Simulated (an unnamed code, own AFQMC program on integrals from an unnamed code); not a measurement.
**CrO+ (doublet): AFQMC on the coupled-cluster ladder at distance Cr1–O2 = 2.823 Å, def2-TZVP**

Aim: compute CrO+ (doublet) with auxiliary-field quantum Monte Carlo on the same integrals as coupled cluster, and set the energies side by side.

Method: def2-TZVP, frozen cores; program: unnamed code, Gaussian basis, and an in-house AFQMC program on its integrals; all values are calculated.

Plan: PBE (unrestricted); r2SCAN (unrestricted); PBE0 (unrestricted); B3LYP (unrestricted); B2PLYP (unrestricted); Phaseless AFQMC, CISD trial on UHF; Phaseless AFQMC, single-determinant trial on UHF.

21 further runs of the same task are left out: 2 for a known fault of the program, 13 that didn't finish, 6 set aside as unsound or not needed.

## 1. What is computed

The geometry derives from a PBE0/def2-TZVP stationary point (not a proven minimum). One bond is set to the value named and the two fragments are kept rigid.

2 atoms, charge 1, spin multiplicity 2.

Atoms are counted from 1 here; the program's logs count them from 0.

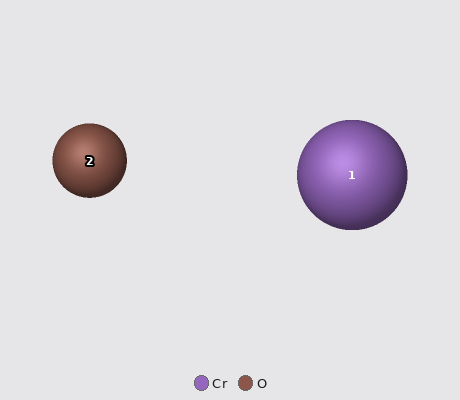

The geometry (chromium purple, oxygen brown); atoms are numbered from 1 in the order of the file.

## 2. PBE (unrestricted)

in.yaml

```yaml
crystal:
  periodic: [false, false, false]
  atoms:
    - {symbol: Cr, position_ang: [0.000000, 0.000000, 0.000000]}
    - {symbol: O, position_ang: [0.000000, 0.000000, 2.823000]}
basis:
  gaussian: {orbitals: def2-TZVP}
total_charge: 1
magnetization: {spin_polarized: true, initial_magnetization: 1}
hamiltonian: {xc: {name: PBE}}
output: {orbitals: {seedname: orbitals}}
```

Launch:

```sh
dft run in.yaml --threads 1 --pin off --events-out ev --progress --plain --max-ram 5632MiB --backend cpu
```

The log of the run:

```text
Functional definition: PBE
  name "PBE"
  cite "Perdew, Burke & Ernzerhof, Phys. Rev. Lett. 77, 3865 (1996) doi:10.1103/PhysRevLett.77.3865"
  parent pbe
  parameter kappa = 0.804
  parameter beta = 0.06672455060314922
  exchange = pbe_x(kappa = kappa, mu = beta*pi^2/3)
  correlation = pbe_c(beta = beta)
580 factors; their error is unknown
mean field evaluation 1: about -30382.4468 eV, gradient 1.0e2 eV
mean field evaluation 2: about -29786.6618 eV, gradient 3.0e2 eV
mean field evaluation 4: about -30418.6168 eV, gradient 5.6e1 eV
mean field evaluation 8: about -30418.6167 eV, gradient 5.6e1 eV
mean field evaluation 16: about -30447.0346 eV, gradient 2.2e-1 eV
mean field evaluation 32: about -30447.0486 eV, gradient 2.3e-6 eV
mean field evaluation 64: about -30443.9413 eV, gradient 1.5e1 eV
mean field evaluation 96: about -30445.6408 eV, gradient 9.9e-1 eV
mean field evaluation 128: about -30443.9973 eV, gradient 1.1e1 eV
mean field evaluation 160: about -30446.0907 eV, gradient 1.2e0 eV
mean field evaluation 192: about -30446.3460 eV, gradient 1.0e-1 eV
mean field evaluation 224: about -30444.6553 eV, gradient 6.1e-1 eV
mean field evaluation 256: about -30446.8830 eV, gradient 6.5e0 eV
mean field evaluation 288: about -30447.0032 eV, gradient 5.9e-1 eV
mean field evaluation 320: about -30446.3722 eV, gradient 8.8e0 eV
mean field evaluation 352: about -30445.6004 eV, gradient 5.6e0 eV
mean field evaluation 384: about -30447.0479 eV, gradient 2.8e-1 eV
mean field -30447.04858200 eV, -1118.9083976377 hartree, gradient 2.2e-6 eV, S^2 3.510696; 22 other end points of the search recorded, 0 dependent functions left out
reference -30447.04862510 eV, -1118.9083992215 hartree; 16, 15 occupied and 60, 61 virtual orbitals, 580 factors
Total energy: -30447.04862510 eV, -1118.9083992215 hartree
```

It took 28 s on 1 thread of AMD EPYC 7R13 (Zen 3), shared host; peak memory 1.7 GiB.

From the report: ⟨S²⟩ of the determinant 3.511 (pure doublet: 0.75). The determinant is far from a pure spin state, so its energy mixes those of several spin states (harmless only where they are near-degenerate, as at dissociation).

## 3. r2SCAN (unrestricted)

in.yaml, as its differences from that of step 2:

```diff
@@ -9,3 +9,2 @@
 magnetization: {spin_polarized: true, initial_magnetization: 1}
-hamiltonian: {xc: {name: PBE}}
-output: {orbitals: {seedname: orbitals}}
+hamiltonian: {xc: {name: r2SCAN}}
```

Launched as before.

The log of the run:

```text
Functional definition: r2SCAN
  name "r2SCAN"
  cite "Furness, Kaplan, Ning, Perdew & Sun, J. Phys. Chem. Lett. 11, 8208 (2020) doi:10.1021/acs.jpclett.0c02405"
  cite "Furness, Kaplan, Ning, Perdew & Sun, J. Phys. Chem. Lett. 11, 9248 (2020) doi:10.1021/acs.jpclett.0c03077"
  parent r2scan
  parameter k0 = 0.174
  parameter k1 = 0.065
  parameter a1 = 4.9479
  exchange = r2scan_x(k0 = k0, k1 = k1, a1 = a1)
  correlation = r2scan_c
580 factors; their error is unknown
mean field evaluation 1: about -30392.2878 eV, gradient 9.4e1 eV
mean field evaluation 2: about -29790.0624 eV, gradient 3.0e2 eV
mean field evaluation 4: about -30208.9873 eV, gradient 1.9e2 eV
mean field evaluation 8: about -30449.8673 eV, gradient 8.7e0 eV
mean field evaluation 16: about -30453.3006 eV, gradient 1.2e0 eV
mean field evaluation 32: about -30453.3585 eV, gradient 1.1e-3 eV
mean field evaluation 64: about -30453.7606 eV, gradient 1.1e0 eV
mean field evaluation 96: about -30453.8914 eV, gradient 4.9e-2 eV
mean field evaluation 128: about -30453.9019 eV, gradient 3.8e-2 eV
mean field evaluation 160: about -30452.2703 eV, gradient 8.2e-1 eV
mean field evaluation 192: about -30453.8996 eV, gradient 1.4e-1 eV
mean field evaluation 224: about -30453.1805 eV, gradient 3.6e0 eV
mean field evaluation 256: about -30453.3585 eV, gradient 9.7e-4 eV
mean field evaluation 288: about -30453.7407 eV, gradient 6.7e-5 eV
mean field evaluation 320: about -30392.2878 eV, gradient 9.4e1 eV
mean field evaluation 352: about -30452.0956 eV, gradient 3.7e-4 eV
mean field evaluation 384: about -30443.3278 eV, gradient 4.1e1 eV
mean field evaluation 416: about -30453.4800 eV, gradient 1.9e-1 eV
mean field evaluation 448: about -30452.2185 eV, gradient 5.7e0 eV
mean field evaluation 480: about -30453.5029 eV, gradient 1.1e0 eV
mean field evaluation 512: about -30453.5888 eV, gradient 1.8e0 eV
mean field evaluation 544: about -30453.2274 eV, gradient 4.5e-1 eV
mean field evaluation 576: about -30453.2984 eV, gradient 2.4e-2 eV
mean field evaluation 608: about -30453.3196 eV, gradient 1.1e0 eV
mean field evaluation 640: about -30453.3056 eV, gradient 2.2e-1 eV
mean field evaluation 672: about -30453.5760 eV, gradient 7.6e0 eV
mean field evaluation 704: about -30452.3031 eV, gradient 1.7e0 eV
mean field evaluation 736: about -30453.1010 eV, gradient 1.7e-1 eV
mean field evaluation 768: about -30452.7853 eV, gradient 7.7e-1 eV
mean field evaluation 800: about -30452.7845 eV, gradient 6.3e-1 eV
mean field evaluation 832: about -30450.9106 eV, gradient 8.3e-1 eV
mean field evaluation 864: about -30453.3480 eV, gradient 1.0e1 eV
mean field evaluation 896: about -30453.7902 eV, gradient 6.0e-1 eV
mean field evaluation 928: about -30452.9997 eV, gradient 1.6e0 eV
mean field evaluation 960: about -30453.8847 eV, gradient 1.6e-1 eV
mean field -30453.89387573 eV, -1119.1599575426 hartree, gradient 2.1e-6 eV, S^2 3.628576; 52 other end points of the search recorded, 0 dependent functions left out
reference -30453.89389079 eV, -1119.1599580959 hartree; 16, 15 occupied and 60, 61 virtual orbitals, 580 factors
Total energy: -30453.89389079 eV, -1119.1599580959 hartree
```

Wall time 3.1 min (1 thread of AMD EPYC 7R13 (Zen 3), shared host); peak memory 1.7 GiB.

From the report: ⟨S²⟩ of the determinant 3.629 (pure doublet: 0.75). The determinant is far from a pure spin state, so its energy mixes those of several spin states (harmless only where they are near-degenerate, as at dissociation).

## 4. PBE0 (unrestricted)

in.yaml, as its differences from that of step 3:

```diff
@@ -9,2 +9,3 @@
 magnetization: {spin_polarized: true, initial_magnetization: 1}
-hamiltonian: {xc: {name: r2SCAN}}
+hamiltonian: {xc: {name: PBE0}}
+output: {orbitals: {seedname: orbitals}}
```

Launched as before.

The log of the run:

```text
Functional definition: PBE0
  name "PBE0"
  cite "Adamo & Barone, J. Chem. Phys. 110, 6158 (1999) doi:10.1063/1.478522"
  cite "Perdew, Burke & Ernzerhof, Phys. Rev. Lett. 77, 3865 (1996) doi:10.1103/PhysRevLett.77.3865"
  parent pbe
  parameter a = 0.25
  parameter kappa = 0.804
  parameter beta = 0.06672455060314922
  exchange = (1 - a)*pbe_x(kappa = kappa, mu = beta*pi^2/3) + a*exact_x
  correlation = pbe_c(beta = beta)
640 factors; their error is unknown
mean field evaluation 1: about -30390.8727 eV, gradient 9.1e1 eV
mean field evaluation 2: about -29794.2967 eV, gradient 2.9e2 eV
mean field evaluation 4: about -30189.9829 eV, gradient 1.8e2 eV
mean field evaluation 8: about -30442.7768 eV, gradient 9.2e0 eV
mean field evaluation 16: about -30446.6736 eV, gradient 5.3e0 eV
mean field evaluation 32: about -30447.0202 eV, gradient 1.6e-3 eV
mean field evaluation 64: about -30446.8550 eV, gradient 1.7e-1 eV
mean field evaluation 96: about -30447.7305 eV, gradient 4.3e-3 eV
mean field evaluation 128: about -30445.6692 eV, gradient 7.7e-1 eV
mean field evaluation 160: about -30447.0163 eV, gradient 2.4e-2 eV
mean field evaluation 192: about -30442.1896 eV, gradient 1.1e1 eV
mean field evaluation 224: about -30447.0202 eV, gradient 3.1e-3 eV
mean field evaluation 256: about -30435.5441 eV, gradient 4.3e1 eV
mean field evaluation 288: about -30443.7837 eV, gradient 1.2e1 eV
mean field evaluation 320: about -30444.8595 eV, gradient 1.1e-1 eV
mean field evaluation 352: about -30447.6367 eV, gradient 8.2e-1 eV
mean field evaluation 384: about -30446.9851 eV, gradient 1.6e-1 eV
mean field evaluation 416: about -30446.9823 eV, gradient 1.3e-1 eV
mean field evaluation 448: about -30446.9715 eV, gradient 2.1e-1 eV
mean field evaluation 480: about -30446.3555 eV, gradient 8.0e-2 eV
mean field evaluation 512: about -30446.3270 eV, gradient 1.3e0 eV
mean field evaluation 544: about -30446.9931 eV, gradient 1.4e0 eV
mean field evaluation 576: about -30446.2888 eV, gradient 7.4e-2 eV
mean field evaluation 608: about -30446.3423 eV, gradient 5.9e-3 eV
mean field evaluation 640: about -30445.9708 eV, gradient 1.6e1 eV
mean field evaluation 672: about -30447.7229 eV, gradient 8.3e-2 eV
mean field evaluation 704: about -30447.7305 eV, gradient 4.5e-3 eV
mean field evaluation 736: about -30447.0200 eV, gradient 1.3e-2 eV
mean field -30447.79578572 eV, -1118.9358568678 hartree, gradient 9.3e-6 eV, S^2 3.716861; 41 other end points of the search recorded, 0 dependent functions left out
reference -30447.79581751 eV, -1118.9358580362 hartree; 16, 15 occupied and 60, 61 virtual orbitals, 640 factors
Total energy: -30447.79581751 eV, -1118.9358580362 hartree
```

Run time: 1.8 min. Hardware: 1 thread of AMD EPYC 7R13 (Zen 3), shared host; peak memory 1.7 GiB.

From the report: ⟨S²⟩ of the determinant 3.717 (pure doublet: 0.75). The determinant is far from a pure spin state, so its energy mixes those of several spin states (harmless only where they are near-degenerate, as at dissociation).

## 5. B3LYP (unrestricted)

in.yaml, as its differences from that of step 4:

```diff
@@ -9,3 +9,2 @@
 magnetization: {spin_polarized: true, initial_magnetization: 1}
-hamiltonian: {xc: {name: PBE0}}
-output: {orbitals: {seedname: orbitals}}
+hamiltonian: {xc: {name: B3LYP}}
```

Launched as before.

The log of the run:

```text
Functional definition: B3LYP
  name "B3LYP"
  cite "Stephens, Devlin, Chabalowski & Frisch, J. Phys. Chem. 98, 11623 (1994) doi:10.1021/j100096a001"
  cite "Becke, Phys. Rev. A 38, 3098 (1988) doi:10.1103/PhysRevA.38.3098"
  cite "Lee, Yang & Parr, Phys. Rev. B 37, 785 (1988) doi:10.1103/PhysRevB.37.785"
  cite "Vosko, Wilk & Nusair, Can. J. Phys. 58, 1200 (1980) doi:10.1139/p80-159"
  parameter a0 = 0.2
  parameter ax = 0.72
  parameter ac = 0.81
  exchange = (1 - a0 - ax)*slater_x + ax*b88_x + a0*exact_x
  correlation = (1 - ac)*vwn_rpa_c + ac*lyp_c
637 factors; their error is unknown
mean field evaluation 1: about -30395.7408 eV, gradient 9.5e1 eV
mean field evaluation 2: about -29801.9487 eV, gradient 2.9e2 eV
mean field evaluation 4: about -30212.3529 eV, gradient 1.7e2 eV
mean field evaluation 8: about -30452.4366 eV, gradient 1.0e1 eV
mean field evaluation 16: about -30455.1615 eV, gradient 1.3e0 eV
mean field evaluation 32: about -30455.5527 eV, gradient 5.0e-3 eV
mean field evaluation 64: about -30348.6271 eV, gradient 5.1e1 eV
mean field evaluation 96: about -30456.2039 eV, gradient 1.1e0 eV
mean field evaluation 128: about -30454.9823 eV, gradient 3.5e0 eV
mean field evaluation 160: about -30450.2308 eV, gradient 1.8e1 eV
mean field evaluation 192: about -30455.4111 eV, gradient 1.0e-1 eV
mean field evaluation 224: about -30456.2048 eV, gradient 5.4e-2 eV
mean field evaluation 256: about -30454.5639 eV, gradient 1.3e1 eV
mean field evaluation 288: about -30445.0225 eV, gradient 3.5e1 eV
mean field evaluation 320: about -30454.0342 eV, gradient 2.0e-1 eV
mean field evaluation 352: about -30451.0665 eV, gradient 1.5e1 eV
mean field evaluation 384: about -30454.9262 eV, gradient 1.5e0 eV
mean field evaluation 416: about -30455.2702 eV, gradient 2.5e0 eV
mean field evaluation 448: about -30455.4769 eV, gradient 3.4e-1 eV
mean field evaluation 480: about -30455.5013 eV, gradient 1.4e-1 eV
mean field evaluation 512: about -30454.9652 eV, gradient 1.7e-1 eV
mean field evaluation 544: about -30454.9839 eV, gradient 1.0e-1 eV
mean field evaluation 576: about -30453.4787 eV, gradient 7.2e-1 eV
mean field evaluation 608: about -30454.0876 eV, gradient 1.4e1 eV
mean field evaluation 640: about -30455.4726 eV, gradient 6.9e-2 eV
mean field evaluation 672: about -30456.1326 eV, gradient 3.9e-1 eV
mean field evaluation 704: about -30456.1329 eV, gradient 1.4e-1 eV
mean field -30456.21441029 eV, -1119.2452356146 hartree, gradient 8.5e-6 eV, S^2 3.675544; 38 other end points of the search recorded, 0 dependent functions left out
reference -30456.21462193 eV, -1119.2452433921 hartree; 16, 15 occupied and 60, 61 virtual orbitals, 637 factors
Total energy: -30456.21462193 eV, -1119.2452433921 hartree
```

It took 1.8 min on 1 thread of AMD EPYC 7R13 (Zen 3), shared host; peak memory 1.7 GiB.

From the report: ⟨S²⟩ of the determinant 3.676 (pure doublet: 0.75). The determinant is far from a pure spin state, so its energy mixes those of several spin states (harmless only where they are near-degenerate, as at dissociation).

(Continued in part 2 of 2.)
